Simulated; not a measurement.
Field-gradient calculation of CeO2

CeO2 (3 atoms in the cell), computed with DFT, PBE, plane waves, PAW, no spin polarisation.

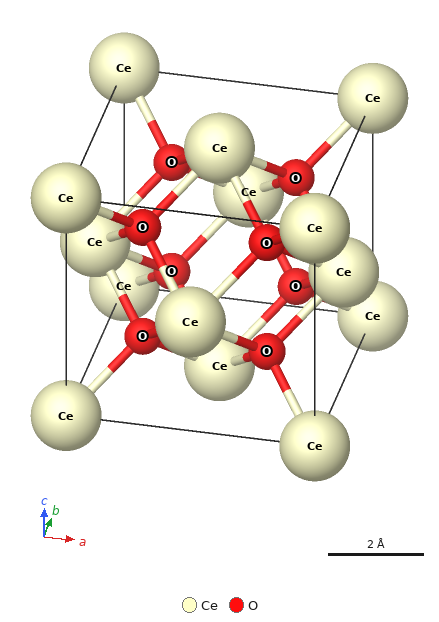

**Figure 1.** The input geometry (ball-and-stick view of the cell 4 times as large as that of the calculation, set on its symmetry axes, seen at an oblique angle). Near neighbours in the crystal (not all of them lie inside the picture): Ce has 8 O at 2.34 Å; O has 4 Ce at 2.34 Å.

## Input file
```yaml
crystal:
  lattice:
    - [0.0, 2.70365, 2.70365]
    - [2.70365, 0.0, 2.70365]
    - [2.70365, 2.70365, 0.0]
  atoms:
    - { symbol: Ce, position: [0.0, 0.0, 0.0] }
    - { symbol: O, position: [0.25, 0.25, 0.25] }
    - { symbol: O, position: [0.75, 0.75, 0.75] }
kpoints:
  mp_grid: { grid: [6, 6, 6] }
scf:
  occupations: { method: fermi_dirac, width: 0.02 }
hamiltonian:
  xc: pbe
  pseudopotentials: { kind: paw, source: dft }
output:
  forces: true
  stress: true
  populations: true
  efg: { quadrupole_moments_barn: { O: -0.02558 } }
```

Command:
```bash
dft run input.yaml --threads 1 --pin off --max-ram 3072MiB --backend cpu --events-out ev --progress --plain --runs-dir out
```

## The program's output
```
Ce: projections on atomic orbitals take those of the free atom [Kr 4d10] 4f1 5s2 5p6 5d1 6s2, of charge +0.00 (hamiltonian.pseudopotentials.projection_atoms); the dataset's partial waves leave at most 1.3e-6 of an orbital's norm unspanned inside its sphere
band count auto-derived: 22 (N_el = 24.0; filled up to band 12; 16 by the electrons, moments and atoms)
Ce: output.efg is read without spin–orbit coupling, which moves field gradients at and beside such atoms by some per cent and up to a factor of two; PAW files take it under magnetization.noncollinear and magnetization.spin_orbit
Engine: dft, x86_64-unknown-linux-gnu
Pseudopotentials: kind: paw
Pseudopotential: Ce, paw, valence charge 12, recommended cutoff 430 eV (normal), Ce.paw
Pseudopotential: O, paw, valence charge 6, recommended cutoff 930 eV (normal), O.paw
Functional definition: PBE
  parameter kappa = 0.804
  parameter beta = 0.06672455060314922
  exchange = pbe_x(kappa = kappa, mu = beta*pi^2/3)
  correlation = pbe_c(beta = beta)
Crystal: 3 atoms, lattice volume = 39.526 Å³
Basis set: ecut = 930 eV, 2637 PW (Γ), exchange–correlation on 108×108×108 points (8 copies of the dense FFT grid, shifted against one another)
Bands: 22, of which v1, the nominal top of the filled ones, is band 12 counted from 1 (11 counted from 0)
Symmetry: 48 space group operations
Space group: Fm-3m (ITA 225), of the structure as read, at distance tolerance 3.4e-5 Å
k-points: 16 of 216
Non-local potential: Ce, projectors of the file, l = 0: 2, l = 1: 2, l = 2: 2, l = 3: 3
Non-local potential: O, projectors of the file, l = 0: 2, l = 1: 2, l = 2: 1
PAW form: soft (Blöchl's): semilocal exchange-correlation on the pseudo side does not see the compensation charge
PAW one-centre angular grid: Ce, 590 points (default); XC on 64 Gauss nodes
PAW one-centre angular grid: O, 110 points (default); XC on 64 Gauss nodes
Initial density: superposition of atomic densities (chi_scale 0.1, normalization cell, long waves kept (reshape's long-wave potential 0.00 eV rms))
Initial wavefunctions: pseudopotential atomic-orbital guess
Functional: x = pbe(κ = 0.804, μ = 0.2195149727645171), c = pbe(β = 0.06672455060314922)
SCF iter   1: F=—  HF=-7721.544458 eV  |F-HF|=—  |Δ(HF+E_count)|=         —  Δρ=4.94e-2  dr2=8.92e-1  ethr=3.10e-3  ⟨swp⟩=7.5  Hψ=2109  notcnv=0
preconditioner: auto → none  [insulator: Δε(μ)=1.881 eV  Ē_g=11.758 eV  σ=0.020 eV  W_gap=1.00  n_scr=14 (ndim 8)  ℏωp=27.7 eV  f_vac=0.000  D(μ)=0.00/eV (n_scr^D=0)  ε∞_Penn≈6.6]
SCF iter   2: F=—  HF=-7721.411679 eV  |F-HF|=—  |Δ(HF+E_count)|=   1.33e-1  Δρ=2.38e-2  dr2=2.17e-1  ethr=3.10e-3  ⟨swp⟩=2.0  Hψ=592  notcnv=0  defer=44
SCF iter   3: F=—  HF=-7721.406888 eV  |F-HF|=—  |Δ(HF+E_count)|=   4.79e-3  Δρ=4.95e-3  dr2=7.53e-3  ethr=9.02e-4  ⟨swp⟩=2.8  Hψ=549  notcnv=0  defer=48
SCF iter   4: F=—  HF=-7721.406923 eV  |F-HF|=—  |Δ(HF+E_count)|=   3.46e-5  Δρ=1.22e-3  dr2=3.89e-4  ethr=3.14e-5  ⟨swp⟩=3.1  Hψ=580  notcnv=0  defer=48
SCF iter   5: F=—  HF=-7721.406865 eV  |F-HF|=—  |Δ(HF+E_count)|=   5.79e-5  Δρ=2.89e-4  dr2=2.16e-5  ethr=1.62e-6  ⟨swp⟩=2.1  Hψ=609  notcnv=0  defer=48
SCF iter   6: F=—  HF=-7721.406947 eV  |F-HF|=—  |Δ(HF+E_count)|=   8.26e-5  Δρ=3.08e-5  dr2=2.35e-7  ethr=9.02e-8  ⟨swp⟩=2.0  Hψ=479  notcnv=0  defer=48
SCF iter   7: F=-7721.406947 eV  HF=-7721.406947 eV  |F-HF|=2.02e-9  |Δ(HF+E_count)|=   1.14e-7  Δρ=3.75e-6  dr2=3.88e-9  ethr=4.17e-10  ⟨swp⟩=13.6  Hψ=1872  notcnv=0
SCF 1 converged in 7 iterations: F = -7721.406947 eV  dr2 = 3.88e-9
  greatest PAW one-centre occupation: 0.956 electrons in one spin orbital (limit 2), on the Ce atom at site 0 (counted from 0), in its partial waves of l = 0
SCF converged after 7 iterations
Free energy (F): -7721.406947 eV
Harris-Foulkes:  -7721.406947 eV  (|F-HF|=2.02e-9)
Internal energy: -7721.406947 eV  (E = F + TS)
E sigma→0 (E₀):  -7721.406947 eV
Fermi energy:    11.798125 eV
--- Per-component energies (eV) ---
  E_band       = 23.120307
  E_kinetic    = 748.263744
  E_local      = -1280.655969  (includes V_loc(G=0)·N_el)
  E_nonlocal   = 395.517823
  E_hartree    = 342.021331
  E_xc         = -831.218525
  E_vxc        = -462.527566  (∫ρ·V_xc dr)
  E_paw        = -5364.719500  (= ΣΔE_a)
  E_vpaw       = -61.518403  (= ΣTr[D̂ρ^β])
  E_aug_tail   = -0.000007  (compensation charges beyond the density's cutoff)
  E_ewald      = -1730.615845
  E_smearing   = -0.000000  (= −TS)
  E_closure    = -0.000000  (closes the sum)
  Σ components = -7721.406947   (vs F -7721.406947, Δ=0.00e0)
--- Forces (eV/Å), atoms counted from 1 ---
  atom   1  Ce    -0.00000000     0.00000000     0.00000000
  atom   2  O     -0.00000000     0.00000000    -0.00000000
  atom   3  O     -0.00000000     0.00000000     0.00000000
  max |Σ_I F_I| component: 1.48e-16 eV/Å
--- Stress (GPa, compression-positive) ---
        5.953409      -0.000000       0.000000
       -0.000000       5.953409      -0.000000
        0.000000      -0.000000       5.953409
  P = ⅓ Tr σ = 5.9534 GPa (59.534 kbar)
--- PAW observables at the nuclei: V_zz in 10²¹ V/m², potentials from the cell's mean, atoms counted from 1 ---
  atom   1  Ce V_zz =    -0.000000   η = 0.0000   by run symmetry: forbidden
            electrostatic potential = -10150.703170 V   contact ρ = none
  atom   2  O  V_zz =    -0.000000   η = 0.0000   by run symmetry: forbidden   C_q = +0.0000 MHz
            electrostatic potential = -629.674199 V   contact ρ = none
  atom   3  O  V_zz =    -0.000000   η = 0.0000   by run symmetry: forbidden   C_q = +0.0000 MHz
            electrostatic potential = -629.674199 V   contact ρ = none
--- Band table (eV; the first three rows and the last of 16) ---
  k-point 0: bands = ["-21.5543", "-5.4852", "-4.5447", "-3.7047", "-3.7047", "-3.7047", "6.9576", "6.9576", "6.9576", "10.2272", "10.2272", "10.2272", "13.1566", "13.1566", "13.1566", "13.4111", "13.8194", "13.8194", "13.8194", "16.9469", "16.9469", "17.8844"]
  k-point 1: bands = ["-21.5018", "-6.2846", "-4.7609", "-3.7692", "-3.7692", "-2.8587", "7.2040", "7.2040", "7.6332", "10.0027", "10.1352", "10.1352", "13.1278", "13.1278", "13.1590", "13.4428", "13.5948", "13.6831", "13.6831", "17.3000", "17.3000", "18.6263"]
  k-point 2: bands = ["-21.3938", "-7.2475", "-5.1710", "-3.8926", "-3.8926", "-1.7401", "7.6554", "7.6554", "8.9210", "9.7421", "10.0354", "10.0354", "13.0493", "13.0493", "13.1004", "13.1638", "13.6180", "13.6246", "13.6246", "17.6769", "17.6769", "19.3183"]
  k-point 15: bands = ["-21.2653", "-7.5880", "-6.5315", "-4.3400", "-2.8278", "-1.2172", "7.4986", "9.0031", "9.7170", "9.8930", "10.0826", "10.1861", "12.9160", "12.9973", "13.0069", "13.1623", "13.3359", "13.3810", "14.0580", "17.0148", "18.6606", "19.5234"]
--- Löwdin populations: 3 sites ---
  site symbol       q [e]
     0     Ce     11.0398
     1      O      6.4556
     2      O      6.4556
  spilling = 0.002043 (of n_electrons = 24.000000)
```

## File populations.tsv
```
# site	symbol	l	j	q
# orbitals = lowdin
# n_electrons = 24.000000
# spilling = 0.002043
# projection_atom_Ce: [Kr 4d10] 4f1 5s2 5p6 5d1 6s2
0	Ce	0_5S	-	1.919414
0	Ce	0_6S	-	0.335709
0	Ce	1_5P	-	5.939968
0	Ce	2_5D	-	1.869591
0	Ce	3_4F	-	0.975162
1	O	0_2S	-	1.693996
1	O	1_2P	-	4.761566
2	O	0_2S	-	1.693996
2	O	1_2P	-	4.761566
```

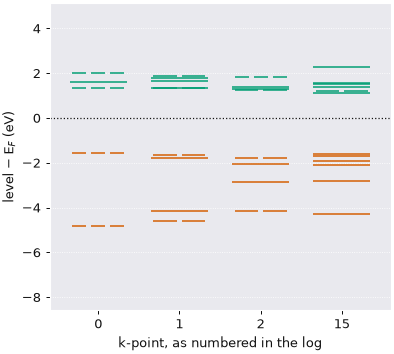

**Figure 2.** Kohn–Sham levels near the Fermi level (dotted) at the few k-points that the log prints; levels within 0.02 eV of each other stand side by side. Among these points the highest filled and lowest empty levels are 2.69 eV apart; the gap on the full mesh, 2.09 eV, has an edge at a point that isn't printed.

## Key numbers

```tsv
quantity	value
outcome	converged
space group (tolerance 0.01 Å)	Fm-3m (225)
electrons treated	24
free energy	−7721.4069 eV
Fermi energy	11.798 eV
gap on the k-point mesh	2.09 eV
pressure	5.95 GPa
field gradient V_zz (10²¹ V/m²)	zero at all sites
largest force (length of the vector)	under 0.001 eV/Å
hardware	1 thread of Intel Xeon (Sapphire Rapids), 64 GiB of memory available, shared host
wall time	3.5 s
peak memory	0.54 GiB
```

## Notes

Settings chosen away from the usual ones: hamiltonian.pseudopotentials = {"kind": "paw", "source": "dft"}, hamiltonian.xc = "pbe". Warnings of the run: the field gradients leave out spin–orbit coupling. The cell is under a pressure of 6.0 GPa at this level, so it is not at its equilibrium volume.
